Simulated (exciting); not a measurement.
# The O K absorption edge of Li₃BrO from the Bethe–Salpeter equation

Li₃BrO (space group Pm3̄m, No. 221), a = 4.056 Å. The absorbing O atom has six Li at 2.03 Å as nearest neighbours. The all-electron program exciting solved the Bethe–Salpeter equation for the O K edge on LDA bands, with 25 empty bands on 4 × 4 × 4 k-points and a Lorentzian half width of 0.45 eV. The curves differ in how much of the interaction between the excited electron and the core hole they keep.

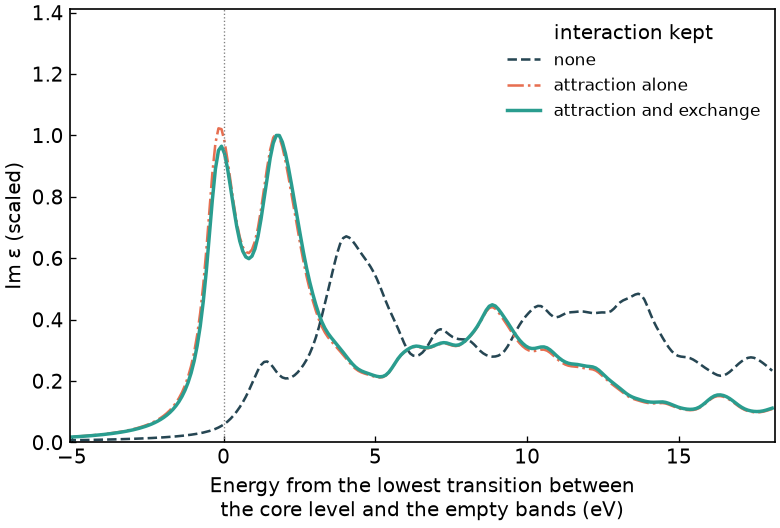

In the range drawn the curve without any interaction is highest at 4.0 eV, the one with the full interaction at −0.1 and 1.8 eV. Of the absorption drawn, the part below 3 eV rises from 11 to 46 %: the attraction between the electron and the hole moves weight down. The first bright line lies 0.3 eV below the plot's zero, too little on such a mesh to tell whether the core hole binds the electron. On 64 k-points such energies aren't converged. With 64 k-points the small features at higher energy aren't all real. Absolute edge energies aren't given, since Kohn–Sham levels miss them by far.

Unless a measurement is named, the values are calculated.

Measured cost of this study's runs, whether or not they are used above (exciting, LDA, LAPW, Li3BrO, 5 atoms, k-mesh 4×4×4), on shared hosts:

| run | empty bands | hardware | runs | wall time |
| --- | --- | --- | --- | --- |
| SCF | – | 4 MPI ranks of Intel Xeon at 2.70GHz | 2 | 46 to 50 s each |
| core-level BSE | 25 | 4 MPI ranks of Intel Xeon at 2.70GHz | 1 | 17 min |
| independent-particle core spectrum, from stored matrix elements | 25 | 4 threads of Intel Xeon at 2.70GHz | 1 | 3 s |
| core-level BSE without exchange, from stored matrix elements | 25 | 4 threads of Intel Xeon at 2.70GHz | 1 | 52 s |

Each time is that of one step. Some steps read the files of earlier runs, which need not all be listed here.
